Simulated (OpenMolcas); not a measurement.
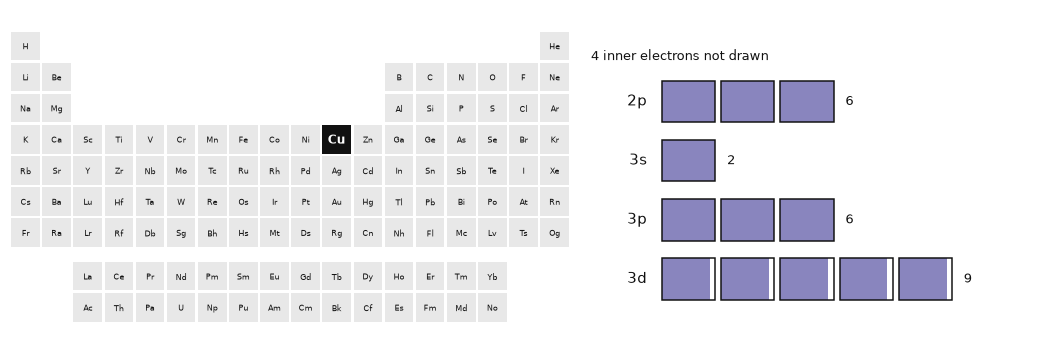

Fig. 1: Left, the place of copper in the periodic table; right, the outer shells of the leading configuration of the lowest level: a box for each of the 2l + 1 orbitals, shaded by the share of the shell that is filled, with the electron count at the right.

**Run report: Cu²⁺, multiconfigurational calculation**

- system: Cu²⁺, among 4 point charges of −3 e at 1.93 Å, tetrahedron (Td), whose field is part of the energies.
- method: state-averaged SS-CASPT2, IPEA shift 0.25, imaginary shift 0.1 hartree, closed shells 3s 3p correlated, active space 9 electrons in the shell 3d, basis ANO-RCC-VDZP, DKH2 scalar Hamiltonian, spin-orbit coupling by RASSI with atomic mean-field integrals (OpenMolcas)

### The input
```
&GATEWAY
Coord
1

Cu 0.0 0.0 0.0
Basis=ANO-RCC-VDZP
Group=NoSym
NoMove
AngMom=0.0 0.0 0.0
AMFI
XField
4 Angstrom 0
1.114286 1.114286 1.114286 -3.000000
1.114286 -1.114286 -1.114286 -3.000000
-1.114286 1.114286 -1.114286 -3.000000
-1.114286 -1.114286 1.114286 -3.000000
&SEWARD
&RASSCF
FileOrb=start.orb
Symmetry=1
Spin=2
nActEl=9 0 0
Inactive=9
Ras2=5
CIRoot=5 5 1
SDav=5
CIMx=300
Iter=120 100
PrWF=0.3
OrbListing=Nothing
MaxOrb=0
>>> COPY $Project.JobIph JOB001
&RASSI
NrOfJobIphs=1 5
1 2 3 4 5
IphNames
JOB001
EJob
SpinOrbit
DIPRint=1.0
SOCoupling=1000.0
Subsets=2
Property=9
'ANGMOM' 1 'ANGMOM' 2 'ANGMOM' 3 'MLTPL  1' 1 'MLTPL  1' 2 'MLTPL  1' 3
'AMFI' 1 'AMFI' 2 'AMFI' 3
SOProperty=3
'ANGMOM' 1 'ANGMOM' 2 'ANGMOM' 3
>>> COPY JOB001 $Project.JobIph
&CASPT2
Multistate=5 1 2 3 4 5
NoMult
Frozen=5
IPEA=0.25
Imaginary=0.1
MaxIter=60
WThr=0.0 0.3 0.05
PrWF=0.5
NoMix
```

The file start.orb holds starting orbitals from an earlier step. A driver script formed the levels outside the program, from RASSI's spin-orbit matrix and the CASPT2 energies (for multi-state variants, the effective Hamiltonian), averaged over the components of each term or state. The log and the time are those of the CASPT2 step.

Hardware: 1 CPU thread, shared host.

Launched with:
```bash
OMP_NUM_THREADS=1 MOLCAS_MEM=1689 MOLCAS_PROJECT=a pymolcas a.inp > a.log  # once for each step of the input, in one work folder
```

### Log (extracts)
```
--- CASPT2 ---
Orbital specifications:
      -----------------------

      Symmetry species                           1
                                                 a
      Frozen orbitals                            5
      Inactive orbitals                          4
      Active orbitals                            5
      Secondary orbitals                        20
      Deleted orbitals                           0
      Number of basis functions                 34
Type of calculation                        SS-CASPT2
      Fock operator                              state-specific
      IPEA shift                                 0.25
      Real shift                                 0.00
      Imaginary shift                            0.10
      The input orbitals will be transformed to quasi-canonical
Reference energy:       -1658.8249706180
      E2 (Non-variational):      -0.5366164779
      Shift correction:          -0.0001525121
      E2 (Variational):          -0.5367689900
      Total energy:           -1659.3617396080
      Residual norm:              0.0000006354
      Reference weight:           0.92788
      Contributions to the CASPT2 correlation energy
      Active & Virtual Only:         -0.3098835447
      One Inactive Excited:          -0.1768930625
      Two Inactive Excited:          -0.0498398707
Reference energy:       -1658.8249706180
      E2 (Non-variational):      -0.5366048000
      Shift correction:          -0.0001521375
      E2 (Variational):          -0.5367569375
      Total energy:           -1659.3617275555
      Residual norm:              0.0000004853
      Reference weight:           0.92790
      Contributions to the CASPT2 correlation energy
      Active & Virtual Only:         -0.3098719771
      One Inactive Excited:          -0.1768929977
      Two Inactive Excited:          -0.0498398251
::    CASPT2 Root  1     Total energy:  -1659.36173961
::    CASPT2 Root  2     Total energy:  -1659.36172756
::    CASPT2 Root  3     Total energy:  -1659.36171459
::    CASPT2 Root  4     Total energy:  -1659.35406013
::    CASPT2 Root  5     Total energy:  -1659.35406168
```

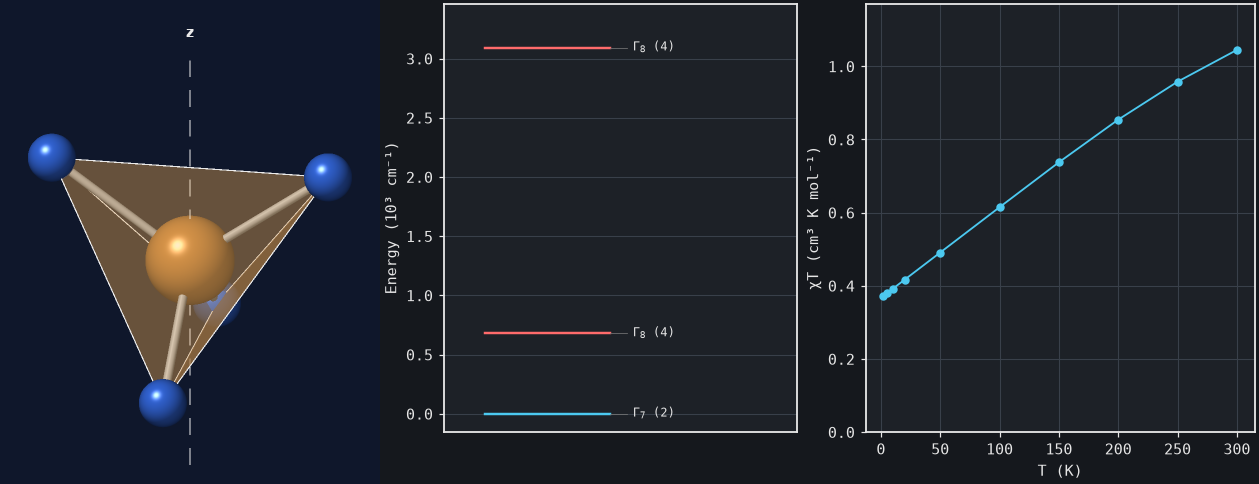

Fig. 2: Cu²⁺ (3d⁹) among 4 point charges of −3 e at 1.93 Å, arranged as: tetrahedron (Td), with its levels and susceptibility. Labels give the representation in O, Td, D4 or D3 as the site allows (double group for half-integer spin) where it could be assigned and, in brackets, the degeneracy; spin-free states, where drawn, share the zero of the spin-orbit levels. Powder susceptibility by Van Vleck's formula. The ground level is Γ₇, a Kramers doublet, 100 % from states of spin multiplicity 2. Its principal g values are 1.98, 1.98 and 1.98, isotropic. The next level lies at 678 cm⁻¹ (Γ₈). χT is 0.372 cm³ K mol⁻¹ at 2 K and 1.04 at 300 K, an effective moment of 2.89 μB.

### Results in brief

- outcome: converged
- energy of the lowest spin-free term: −1659.36173 hartree
- energy of the lowest spin-orbit level: −1659.36553 hartree
- CASPT2 correlation energy: −0.5368 hartree
- largest spread among components of a term: 5.5 cm⁻¹
- lowest reference weight: 0.928
- wall time: 1.1 s

### Remarks

Caveats: point charges lack covalency, field too small at true ligand charges.
